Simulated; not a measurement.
# Run report: C2HFZn, geometry relaxation

- system: C2HFZn, SMILES C#[C][Zn][F]
- method: RKS PBE0-D4/def2-TZVP

The geometry: GFN2-xTB start. Figures and captions count atoms from 1; the log counts them from 0 in places.

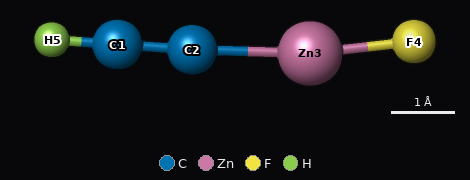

Fig. 1: The input geometry (ball-and-stick view, seen on its broad side; atoms are numbered from 1 in the order of the input). Sticks mark near contacts. Bond lengths as drawn: C–C 1.20 Å, C–H 1.05 Å, C–Zn 1.89 Å and F–Zn 1.68 Å.

**Input file**
```yaml
crystal:
  periodic: [false, false, false]
  atoms:
    - {symbol: C, position_ang: [0.997540, 0.869350, 0.890080]}
    - {symbol: C, position_ang: [0.277390, 0.242890, 0.165350]}
    - {symbol: Zn, position_ang: [-0.881400, -0.781080, -0.915720]}
    - {symbol: F, position_ang: [-2.020830, -1.752890, -1.669210]}
    - {symbol: H, position_ang: [1.627300, 1.421730, 1.529500]}
basis:
  gaussian: {orbitals: def2-TZVP}
hamiltonian: {xc: pbe0, dispersion: d4}
relax: {f_tol: 0.005, max_steps: 150}
```

Hardware: 2 threads of Arm Neoverse V1, 23 GiB of memory available, shared host.

Launched with:
```bash
dft run in.yaml --threads 2 --pin off --events-out ev --progress --plain --max-ram 4352MiB
```

**Log**
```
Functional definition: PBE0
  name "PBE0"
  cite "Adamo & Barone, J. Chem. Phys. 110, 6158 (1999) doi:10.1063/1.478522"
  cite "Perdew, Burke & Ernzerhof, Phys. Rev. Lett. 77, 3865 (1996) doi:10.1103/PhysRevLett.77.3865"
  parent pbe
  parameter a = 0.25
  parameter kappa = 0.804
  parameter beta = 0.06672455060314922
  exchange = (1 - a)*pbe_x(kappa = kappa, mu = beta*pi^2/3) + a*exact_x
  correlation = pbe_c(beta = beta)
1101 factors; their error is unknown
mean field evaluation 1: about -53206.4989 eV, gradient 7.3e1 eV
mean field evaluation 2: about -53187.5696 eV, gradient 1.4e2 eV
mean field evaluation 4: about -53215.5224 eV, gradient 1.1e1 eV
mean field evaluation 8: about -53215.7693 eV, gradient 1.2e-1 eV
mean field evaluation 16: about -53215.8668 eV, gradient 6.8e-5 eV
mean field -53215.86679354 eV, -1955.6470336527 hartree, gradient 6.8e-5 eV, S^2 0.000000; 0 other end points of the search recorded, 0 dependent functions left out
the calculation of the forces begins
reference -53215.86682653 eV, -1955.6470348650 hartree; 26, 26 occupied and 121, 121 virtual orbitals, 1101 factors
relax step   1: F+E_penalty+E_count = -53215.93029966 eV  Δ(F+E_penalty+E_count) = +0.000e0 eV  max|allowed force component| = 1.623e0 eV/Å  Δτ_max = 0.0000 Å  (27 SCF iters, accepted)
these checks for a lower state are left out or cut short: starts, cluster_reference, orbital_swaps, neighbouring_geometries, increment
1101 factors; their error is unknown
mean field -53215.94309378 eV, -1955.6498376348 hartree, gradient 6.3e-6 eV, S^2 0.000000; 0 other end points of the search recorded, 0 dependent functions left out
the calculation of the forces begins
reference -53215.94312675 eV, -1955.6498388461 hartree; 26, 26 occupied and 121, 121 virtual orbitals, 1101 factors
relax step   2: F+E_penalty+E_count = -53216.00656548 eV  Δ(F+E_penalty+E_count) = -7.627e-2 eV  max|allowed force component| = 7.908e-1 eV/Å  Δτ_max = 0.0420 Å  (33 SCF iters, accepted)
these checks for a lower state are left out or cut short: starts, cluster_reference, orbital_swaps, neighbouring_geometries, increment
1101 factors; their error is unknown
mean field -53215.96781824 eV, -1955.6507462419 hartree, gradient 2.0e-5 eV, S^2 0.000000; 0 other end points of the search recorded, 0 dependent functions left out
the calculation of the forces begins
reference -53215.96785103 eV, -1955.6507474469 hartree; 26, 26 occupied and 121, 121 virtual orbitals, 1101 factors
relax step   3: F+E_penalty+E_count = -53216.03128701 eV  Δ(F+E_penalty+E_count) = -2.472e-2 eV  max|allowed force component| = 1.622e-1 eV/Å  Δτ_max = 0.0714 Å  (32 SCF iters, accepted)
these checks for a lower state are left out or cut short: starts, cluster_reference, orbital_swaps, neighbouring_geometries, increment
1101 factors; their error is unknown
mean field evaluation 32: about -53215.8678 eV, gradient 3.3e0 eV
mean field -53215.96896728 eV, -1955.6507884684 hartree, gradient 1.8e-5 eV, S^2 0.000000; 0 other end points of the search recorded, 0 dependent functions left out
the calculation of the forces begins
reference -53215.96900009 eV, -1955.6507896741 hartree; 26, 26 occupied and 121, 121 virtual orbitals, 1101 factors
relax step   4: F+E_penalty+E_count = -53216.03243098 eV  Δ(F+E_penalty+E_count) = -1.144e-3 eV  max|allowed force component| = 7.391e-3 eV/Å  Δτ_max = 0.0141 Å  (33 SCF iters, accepted)
these checks for a lower state are left out or cut short: starts, cluster_reference, orbital_swaps, neighbouring_geometries, increment
1101 factors; their error is unknown
mean field -53215.96897119 eV, -1955.6507886121 hartree, gradient 1.9e-5 eV, S^2 0.000000; 0 other end points of the search recorded, 0 dependent functions left out
the calculation of the forces begins
reference -53215.96900400 eV, -1955.6507898178 hartree; 26, 26 occupied and 121, 121 virtual orbitals, 1101 factors
relax step   5: F+E_penalty+E_count = -53216.03243414 eV  Δ(F+E_penalty+E_count) = -3.158e-6 eV  max|allowed force component| = 6.555e-4 eV/Å  Δτ_max = 0.0011 Å  (35 SCF iters, accepted)
1101 factors; their error is unknown
mean field evaluation 64: about -53215.9690 eV, gradient 6.8e-3 eV
```

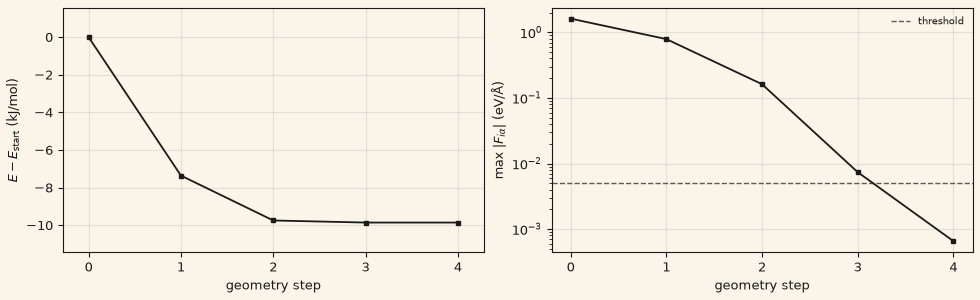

Fig. 2: Progress of the relaxation, step by step (the first geometry is step 0 here and step 1 in the log).

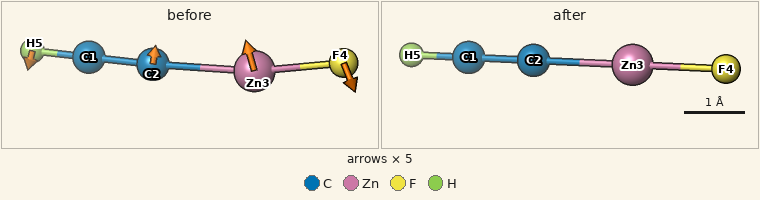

Fig. 3: Before (left) and after (right) the relaxation, at one scale (ball-and-stick view, seen at a tilt). The orange arrows give the displacements, magnified 5 times. The largest moves after the best rigid fit, 0.11 Å, are those of Zn3 and F4. Largest moves by element: Zn 0.11 Å, F 0.11 Å, H 0.07 Å, C 0.07 Å. Among the contacts that change: Zn3–F4 1.676 → 1.740 Å, C2–Zn3 1.887 → 1.846 Å, C1–H5 1.054 → 1.066 Å, C1–C2 1.198 → 1.208 Å. Among the angles that change: C2–Zn3–F4 171.7° → 180.0°, C1–C2–Zn3 177.7° → 180.0°. Over 4 geometry steps the energy falls by 9.85 kJ/mol. The largest force component goes from 1.6 to 0.00066 eV/Å. (Atoms are counted from 1 in the order of the input.)

```
mean field -53215.96897119 eV, -1955.6507886121 hartree, gradient 1.9e-5 eV, S^2 0.000000; 1 other end points of the search recorded, 0 dependent functions left out
the calculation of the forces begins
reference -53215.96900400 eV, -1955.6507898178 hartree; 26, 26 occupied and 121, 121 virtual orbitals, 1101 factors
Total energy: -53216.03246695 eV, -1955.6531220380 hartree
Atom 0 at     1.001009     0.872568     0.888578 Å, force    -0.000537    -0.000528    -0.000644 eV/Å
Atom 1 at     0.244348     0.212998     0.216758 Å, force     0.000579     0.000532     0.000656 eV/Å
Atom 2 at    -0.912076    -0.795036    -0.809713 Å, force    -0.000273    -0.000242    -0.000155 eV/Å
Atom 3 at    -2.002400    -1.745458    -1.777358 Å, force    -0.000081    -0.000068    -0.000158 eV/Å
Atom 4 at     1.669120     1.454929     1.481735 Å, force     0.000312     0.000305     0.000301 eV/Å
Dipole moment:     0.304581     0.265496     0.270310 e Å
```

**Trajectory as extended XYZ (Å, eV, eV/Å), 5 frames, from step=1 to step=5**
```
5
Properties=species:S:1:pos:R:3:forces:R:3 step=1 energy=-53215.93030
C     0.9975    0.8693    0.8901    0.2889   0.2655   0.2865
C     0.2774    0.2429    0.1653   -0.9654  -0.8868  -1.1143
Zn   -0.8814   -0.7811   -0.9157    1.6225   1.4471   1.5455
F    -2.0208   -1.7529   -1.6692   -1.2538  -1.0924  -1.0221
H     1.6273    1.4217    1.5295    0.3078   0.2665   0.3044
5
Properties=species:S:1:pos:R:3:forces:R:3 step=2 energy=-53216.00657
C     1.0007    0.8717    0.8897   -0.0870  -0.0618  -0.0876
C     0.2659    0.2328    0.1745   -0.1580  -0.1685  -0.2279
Zn   -0.8909   -0.7849   -0.8750    0.7392   0.6730   0.7908
F    -2.0201   -1.7553   -1.7102   -0.5670  -0.5024  -0.5356
H     1.6445    1.4358    1.5210    0.0727   0.0597   0.0603
5
Properties=species:S:1:pos:R:3:forces:R:3 step=3 energy=-53216.03129
C     1.0017    0.8721    0.8874   -0.0065   0.0059  -0.0144
C     0.2490    0.2186    0.2035    0.1060   0.0817   0.1350
Zn   -0.9102   -0.7943   -0.8069   -0.1450  -0.1200  -0.1622
F    -2.0066   -1.7489   -1.7749    0.0957   0.0810   0.0948
H     1.6660    1.4524    1.4909   -0.0503  -0.0485  -0.0532
5
Properties=species:S:1:pos:R:3:forces:R:3 step=4 energy=-53216.03243
C     1.0008    0.8724    0.8889    0.0074   0.0065   0.0018
C     0.2448    0.2133    0.2158   -0.0034  -0.0029   0.0008
Zn   -0.9120   -0.7949   -0.8101    0.0033   0.0026   0.0023
F    -2.0026   -1.7456   -1.7768   -0.0030  -0.0025  -0.0028
H     1.6690    1.4548    1.4822   -0.0043  -0.0038  -0.0021
5
Properties=species:S:1:pos:R:3:forces:R:3 step=5 energy=-53216.03243
C     1.0010    0.8726    0.8886   -0.0005  -0.0005  -0.0006
C     0.2443    0.2130    0.2168    0.0006   0.0005   0.0007
Zn   -0.9121   -0.7950   -0.8097   -0.0003  -0.0002  -0.0002
F    -2.0024   -1.7455   -1.7774   -0.0001  -0.0001  -0.0002
H     1.6691    1.4549    1.4817    0.0003   0.0003   0.0003
```

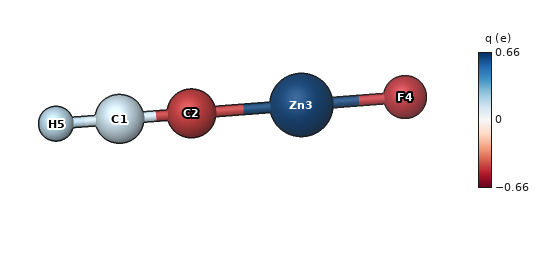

Fig. 4: Mulliken charges, as the colour of each atom (ball-and-stick view, seen at a tilt; atoms are numbered from 1 in the order of the input). By element: C −0.47 to +0.14, Zn +0.63, F −0.48 and H +0.18 e.

**Summary**

```tsv
quantity	value
outcome	converged
total energy	−53216.0325 eV
mean-field energy	−53215.9690 eV
dispersion energy	−0.0635 eV
SCF solution under orbital rotations	stable
largest force (length of the vector) at the end	0.001 eV/Å
dipole moment	2.33 D
wall time	18 s (CPU time 34 s)
peak memory	0.32 GiB
```
